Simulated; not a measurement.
# BH5P2S: single points with varied inputs

How do the results and run time of BH5P2S respond when the settings are drawn wide?

The runs use an electronic-structure code, Gaussian basis; the settings change from run to run.

## Step 1: The molecule

The geometry comes from an earlier relaxation with PBE0-D4 in a triple-zeta def2 set; it is a stationary point, not always the lowest conformer.

SMILES `PBSP`, 9 atoms, charge 0, spin multiplicity 1.

Atoms are counted from 1 here; the program's logs count them from 0.

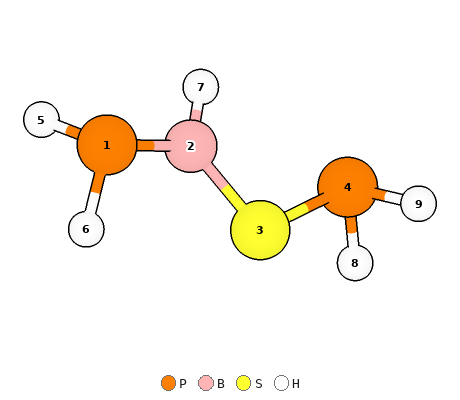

The geometry (phosphorus orange, boron pink, sulfur yellow, hydrogen white); atoms are numbered from 1 in the order of the file.

## Step 2: r2SCAN0/aug-cc-pVTZ

This run has D3(BJ) dispersion, the search for lower states set to light.

Input file in.yaml:

```yaml
crystal:
  periodic: [false, false, false]
  atoms:
    - {symbol: P, position_ang: [0.496505, 2.428904, 0.324666]}
    - {symbol: B, position_ang: [0.368919, 0.635783, -0.275976]}
    - {symbol: S, position_ang: [-0.403701, -0.593696, 0.746700]}
    - {symbol: P, position_ang: [0.034831, -2.390068, -0.316594]}
    - {symbol: H, position_ang: [0.092839, 3.063670, -0.874365]}
    - {symbol: H, position_ang: [-0.729145, 2.565138, 1.019692]}
    - {symbol: H, position_ang: [0.913385, 0.319627, -1.289160]}
    - {symbol: H, position_ang: [-1.249626, -2.973727, -0.145862]}
    - {symbol: H, position_ang: [0.564593, -3.102032, 0.793798]}
basis:
  gaussian: {orbitals: aug-cc-pVTZ}
hamiltonian: {xc: {name: r2SCAN0}, dispersion: d3bj}
scf: {lower_state_search: light}
```

On the command line:

```bash
> dft run in.yaml --threads 2 --pin off --events-out ev --progress --plain --max-ram 4352MiB
```

The program printed:

```text
Warning: the engine holds no damping parameters fitted to this dispersion correction and functional, so the run takes those fitted to r2scan0 beside the three-body term, which d3bj leaves out (hamiltonian.dispersion, under Limitations)
Functional definition: r2SCAN0
  name "r2SCAN0"
  cite "Bursch, Neugebauer, Ehlert & Grimme, J. Chem. Phys. 156, 134105 (2022) doi:10.1063/5.0086040"
  cite "Furness, Kaplan, Ning, Perdew & Sun, J. Phys. Chem. Lett. 11, 8208 (2020) doi:10.1021/acs.jpclett.0c02405"
  cite "Furness, Kaplan, Ning, Perdew & Sun, J. Phys. Chem. Lett. 11, 9248 (2020) doi:10.1021/acs.jpclett.0c03077"
  parent r2scan
  parameter a = 0.25
  parameter k0 = 0.174
  parameter k1 = 0.065
  parameter a1 = 4.9479
  exchange = (1 - a)*r2scan_x(k0 = k0, k1 = k1, a1 = a1) + a*exact_x
  correlation = r2scan_c
1627 factors; their error is unknown
mean field evaluation 1: about -30167.5222 eV, gradient 2.6e1 eV
mean field evaluation 2: about -30167.0375 eV, gradient 2.8e1 eV
mean field evaluation 4: about -30169.6676 eV, gradient 9.3e-1 eV
mean field evaluation 8: about -30169.7577 eV, gradient 3.3e-1 eV
mean field evaluation 16: about -30169.7578 eV, gradient 2.2e-5 eV
mean field -30169.75781262 eV, -1108.7181498176 hartree, gradient 2.2e-5 eV, S^2 0.000000; 0 other end points of the search recorded, 0 dependent functions left out
reference -30169.75783279 eV, -1108.7181505588 hartree; 28, 28 occupied and 283, 283 virtual orbitals, 1627 factors
Total energy: -30169.84090561 eV, -1108.7212034283 hartree
```

It took 14 s on 2 threads of Intel Xeon Platinum 8175M at 2.50GHz, shared host; peak memory 0.82 GiB.

## Step 3: B3LYP5/def2-SVP

Changes to in.yaml since step 2:

```diff
@@ -13,4 +13,4 @@
 basis:
-  gaussian: {orbitals: aug-cc-pVTZ}
-hamiltonian: {xc: {name: r2SCAN0}, dispersion: d3bj}
-scf: {lower_state_search: light}
+  gaussian: {orbitals: def2-SVP}
+hamiltonian: {xc: {name: B3LYP5}}
+output: {forces: true}
```

The command is unchanged.

The program printed:

```text
Functional definition: B3LYP5
  name "B3LYP5"
  cite "Stephens, Devlin, Chabalowski & Frisch, J. Phys. Chem. 98, 11623 (1994) doi:10.1021/j100096a001"
  cite "Becke, Phys. Rev. A 38, 3098 (1988) doi:10.1103/PhysRevA.38.3098"
  cite "Lee, Yang & Parr, Phys. Rev. B 37, 785 (1988) doi:10.1103/PhysRevB.37.785"
  cite "Vosko, Wilk & Nusair, Can. J. Phys. 58, 1200 (1980) doi:10.1139/p80-159"
  parameter a0 = 0.2
  parameter ax = 0.72
  parameter ac = 0.81
  exchange = (1 - a0 - ax)*slater_x + ax*b88_x + a0*exact_x
  correlation = (1 - ac)*vwn5_c + ac*lyp_c
884 factors; integrals over basis functions are off by at most 9.9e-4 eV
mean field evaluation 1: about -30155.7129 eV, gradient 2.0e1 eV
mean field evaluation 2: about -30155.2109 eV, gradient 2.4e1 eV
mean field evaluation 4: about -30157.2186 eV, gradient 6.6e-1 eV
mean field evaluation 8: about -30157.3102 eV, gradient 1.3e-1 eV
mean field evaluation 16: about -30157.3103 eV, gradient 1.5e-5 eV
mean field -30157.31030768 eV, -1108.2607124482 hartree, gradient 1.5e-5 eV, S^2 0.000000; 0 other end points of the search recorded, 0 dependent functions left out
the calculation of the forces begins
reference -30157.31055009 eV, -1108.2607213566 hartree; 28, 28 occupied and 65, 65 virtual orbitals, 884 factors
Total energy: -30157.31055009 eV, -1108.2607213566 hartree
Atom 0 at     0.496505     2.428904     0.324666 Å, force     0.244994     0.151060     0.109647 eV/Å
Atom 1 at     0.368919     0.635783    -0.275976 Å, force    -0.010266     0.100458     0.010600 eV/Å
Atom 2 at    -0.403701    -0.593696     0.746700 Å, force    -0.252003     0.307753     0.451762 eV/Å
Atom 3 at     0.034831    -2.390068    -0.316594 Å, force     0.213692    -0.422665    -0.472012 eV/Å
Atom 4 at     0.092839     3.063670    -0.874365 Å, force    -0.051836     0.109473    -0.169679 eV/Å
Atom 5 at    -0.729145     2.565138     1.019692 Å, force    -0.168797     0.038258     0.114595 eV/Å
Atom 6 at     0.913385     0.319627    -1.289160 Å, force     0.125891    -0.052630    -0.215507 eV/Å
Atom 7 at    -1.249626    -2.973727    -0.145862 Å, force    -0.188208    -0.105076     0.014386 eV/Å
Atom 8 at     0.564593    -3.102032     0.793798 Å, force     0.086534    -0.126632     0.156208 eV/Å
Dipole moment:    -0.150976    -0.226185    -0.041493 e Å
```

Run time: 2.8 s. Hardware: 2 threads of Intel Xeon Platinum 8175M at 2.50GHz, shared host.

Largest force 0.669 eV/Å, dipole 1.32 D.

## Step 4: PBEsol/def2-TZVPD

This run has D3(BJ) with three-body dispersion.

Changes to in.yaml since step 3:

```diff
@@ -13,4 +13,4 @@
 basis:
-  gaussian: {orbitals: def2-SVP}
-hamiltonian: {xc: {name: B3LYP5}}
+  gaussian: {orbitals: def2-TZVPD}
+hamiltonian: {xc: {name: PBEsol}, dispersion: d3bjatm}
 output: {forces: true}
```

Same command.

The program printed:

```text
Functional definition: PBEsol
  name "PBEsol"
  cite "Perdew et al., Phys. Rev. Lett. 100, 136406 (2008) doi:10.1103/PhysRevLett.100.136406"
  cite "Perdew, Burke & Ernzerhof, Phys. Rev. Lett. 77, 3865 (1996) doi:10.1103/PhysRevLett.77.3865"
  parent pbesol
  exchange = pbesol_x
  correlation = pbesol_c
1263 factors; their error is unknown
mean field evaluation 1: about -30100.6333 eV, gradient 3.6e1 eV
mean field evaluation 2: about -30093.8511 eV, gradient 5.6e1 eV
mean field evaluation 4: about -30104.8442 eV, gradient 2.9e0 eV
mean field evaluation 8: about -30104.8700 eV, gradient 1.2e-1 eV
mean field evaluation 16: about -30104.8378 eV, gradient 5.0e-4 eV
mean field -30104.83782679 eV, -1106.3323843427 hartree, gradient 4.5e-5 eV, S^2 0.000000; 0 other end points of the search recorded, 0 dependent functions left out
the calculation of the forces begins
reference -30104.83788782 eV, -1106.3323865855 hartree; 28, 28 occupied and 186, 186 virtual orbitals, 1263 factors
Total energy: -30104.94554637 eV, -1106.3363429639 hartree
Atom 0 at     0.496505     2.428904     0.324666 Å, force     0.313069    -0.197236     0.100656 eV/Å
Atom 1 at     0.368919     0.635783    -0.275976 Å, force    -0.118320     0.130114     0.180592 eV/Å
Atom 2 at    -0.403701    -0.593696     0.746700 Å, force    -0.052683     0.089061     0.105559 eV/Å
Atom 3 at     0.034831    -2.390068    -0.316594 Å, force     0.227880     0.183105    -0.396842 eV/Å
Atom 4 at     0.092839     3.063670    -0.874365 Å, force    -0.082858     0.107505    -0.218398 eV/Å
Atom 5 at    -0.729145     2.565138     1.019692 Å, force    -0.231000     0.032116     0.126370 eV/Å
Atom 6 at     0.913385     0.319627    -1.289160 Å, force     0.128031    -0.075711    -0.218842 eV/Å
Atom 7 at    -1.249626    -2.973727    -0.145862 Å, force    -0.248816    -0.120990     0.080878 eV/Å
Atom 8 at     0.564593    -3.102032     0.793798 Å, force     0.064696    -0.147963     0.240027 eV/Å
Dipole moment:    -0.137141    -0.181642    -0.029738 e Å
```

Run time: 4.8 s. Hardware: 2 threads of Intel Xeon Platinum 8175M at 2.50GHz, shared host.

Largest force 0.493 eV/Å, dipole 1.10 D.

## Step 5: B3LYP/def2-SVP

Set apart from the defaults: the search for lower states set to off.

Changes to in.yaml since step 4:

```diff
@@ -13,4 +13,4 @@
 basis:
-  gaussian: {orbitals: def2-TZVPD}
-hamiltonian: {xc: {name: PBEsol}, dispersion: d3bjatm}
-output: {forces: true}
+  gaussian: {orbitals: def2-SVP}
+hamiltonian: {xc: {name: B3LYP}}
+scf: {lower_state_search: off}
```

Same command.

The program printed:

```text
Functional definition: B3LYP
  name "B3LYP"
  cite "Stephens, Devlin, Chabalowski & Frisch, J. Phys. Chem. 98, 11623 (1994) doi:10.1021/j100096a001"
  cite "Becke, Phys. Rev. A 38, 3098 (1988) doi:10.1103/PhysRevA.38.3098"
  cite "Lee, Yang & Parr, Phys. Rev. B 37, 785 (1988) doi:10.1103/PhysRevB.37.785"
  cite "Vosko, Wilk & Nusair, Can. J. Phys. 58, 1200 (1980) doi:10.1139/p80-159"
  parameter a0 = 0.2
  parameter ax = 0.72
  parameter ac = 0.81
  exchange = (1 - a0 - ax)*slater_x + ax*b88_x + a0*exact_x
  correlation = (1 - ac)*vwn_rpa_c + ac*lyp_c
these checks for a lower state are left out or cut short: stability, starts, cluster_reference, orbital_swaps, neighbouring_geometries, increment
884 factors; integrals over basis functions are off by at most 9.9e-4 eV
mean field evaluation 1: about -30161.4853 eV, gradient 2.0e1 eV
mean field evaluation 2: about -30160.9854 eV, gradient 2.4e1 eV
mean field evaluation 4: about -30162.9916 eV, gradient 6.6e-1 eV
mean field evaluation 8: about -30163.0834 eV, gradient 1.3e-1 eV
mean field evaluation 16: about -30163.0834 eV, gradient 1.5e-5 eV
mean field -30163.08342223 eV, -1108.4728704946 hartree, gradient 4.8e-6 eV, S^2 0.000000; 0 other end points of the search recorded, 0 dependent functions left out
reference -30163.08366783 eV, -1108.4728795202 hartree; 28, 28 occupied and 65, 65 virtual orbitals, 884 factors
Total energy: -30163.08366783 eV, -1108.4728795202 hartree
Checks for a lower state left out: stability, starts, cluster_reference, orbital_swaps, neighbouring_geometries, increment
```

Wall time 1.2 s (2 threads of Intel Xeon Platinum 8175M at 2.50GHz, shared host).

## Step 6: HF/def2-TZVP

Changes to in.yaml since step 5:

```diff
@@ -13,4 +13,3 @@
 basis:
-  gaussian: {orbitals: def2-SVP}
-hamiltonian: {xc: {name: B3LYP}}
-scf: {lower_state_search: off}
+  gaussian: {orbitals: def2-TZVP}
+hamiltonian: {xc: {name: HF}}
```

Launched as before.

The program printed:

```text
Functional definition: HF
  name "HF"
  cite "Fock, Z. Phys. 61, 126 (1930) doi:10.1007/BF01340294"
  parent pbe
  exchange = exact_x
  correlation = 0
1447 factors; their error is unknown
mean field evaluation 1: about -30111.9546 eV, gradient 1.8e1 eV
mean field evaluation 2: about -30113.5316 eV, gradient 6.4e0 eV
mean field evaluation 4: about -30113.7817 eV, gradient 5.9e-1 eV
mean field evaluation 8: about -30113.9787 eV, gradient 2.8e-1 eV
mean field -30113.97875934 eV, -1106.6683074179 hartree, gradient 2.7e-5 eV, S^2 0.000000; 0 other end points of the search recorded, 0 dependent functions left out
reference -30113.97875934 eV, -1106.6683074179 hartree; 28, 28 occupied and 144, 144 virtual orbitals, 1447 factors
Total energy: -30113.97875934 eV, -1106.6683074179 hartree
```

It took 1.9 s on 2 threads of Intel Xeon Platinum 8175M at 2.50GHz, shared host.

## Step 7: RPBE/cc-pVDZ

Changes to in.yaml since step 6:

```diff
@@ -13,3 +13,4 @@
 basis:
-  gaussian: {orbitals: def2-TZVP}
-hamiltonian: {xc: {name: HF}}
+  gaussian: {orbitals: cc-pVDZ}
+hamiltonian: {xc: {name: RPBE}}
+output: {forces: true}
```

Launched as before.

The program printed:

```text
Functional definition: RPBE
  name "RPBE"
  cite "Hammer, Hansen & Nørskov, Phys. Rev. B 59, 7413 (1999) doi:10.1103/PhysRevB.59.7413"
  cite "Perdew, Burke & Ernzerhof, Phys. Rev. Lett. 77, 3865 (1996) doi:10.1103/PhysRevLett.77.3865"
  parameter kappa = 0.804
  parameter beta = 0.06672455060314922
  exchange = rpbe_x(kappa = kappa, mu = beta*pi^2/3)
  correlation = pbe_c(beta = beta)
1219 factors; their error is unknown
mean field evaluation 1: about -30166.4036 eV, gradient 2.6e1 eV
mean field evaluation 2: about -30163.5413 eV, gradient 3.8e1 eV
mean field evaluation 4: about -30168.9281 eV, gradient 1.2e0 eV
mean field evaluation 8: about -30168.9362 eV, gradient 3.2e-2 eV
mean field evaluation 16: about -30168.8855 eV, gradient 4.5e-5 eV
mean field -30168.88547524 eV, -1108.6860920099 hartree, gradient 4.5e-5 eV, S^2 0.000000; 0 other end points of the search recorded, 0 dependent functions left out
the calculation of the forces begins
reference -30168.88551027 eV, -1108.6860932975 hartree; 28, 28 occupied and 65, 65 virtual orbitals, 1219 factors
Total energy: -30168.88551027 eV, -1108.6860932975 hartree
Atom 0 at     0.496505     2.428904     0.324666 Å, force     0.644526     0.173332     0.316333 eV/Å
Atom 1 at     0.368919     0.635783    -0.275976 Å, force     0.027363     0.189217    -0.119926 eV/Å
Atom 2 at    -0.403701    -0.593696     0.746700 Å, force    -0.476227     0.243814     0.815544 eV/Å
Atom 3 at     0.034831    -2.390068    -0.316594 Å, force     0.487616    -0.276642    -0.968987 eV/Å
Atom 4 at     0.092839     3.063670    -0.874365 Å, force    -0.150721     0.250140    -0.446803 eV/Å
Atom 5 at    -0.729145     2.565138     1.019692 Å, force    -0.454698     0.081271     0.271991 eV/Å
Atom 6 at     0.913385     0.319627    -1.289160 Å, force     0.238384    -0.100558    -0.407451 eV/Å
Atom 7 at    -1.249626    -2.973727    -0.145862 Å, force    -0.510794    -0.253715     0.088670 eV/Å
Atom 8 at     0.564593    -3.102032     0.793798 Å, force     0.194551    -0.306860     0.450630 eV/Å
Dipole moment:    -0.150741    -0.201266    -0.025892 e Å
```

Run time: 2 s. Hardware: 2 threads of Intel Xeon Platinum 8175M at 2.50GHz, shared host.

Largest force 1.119 eV/Å, dipole 1.21 D.

(Part 1 of 2 ends here.)
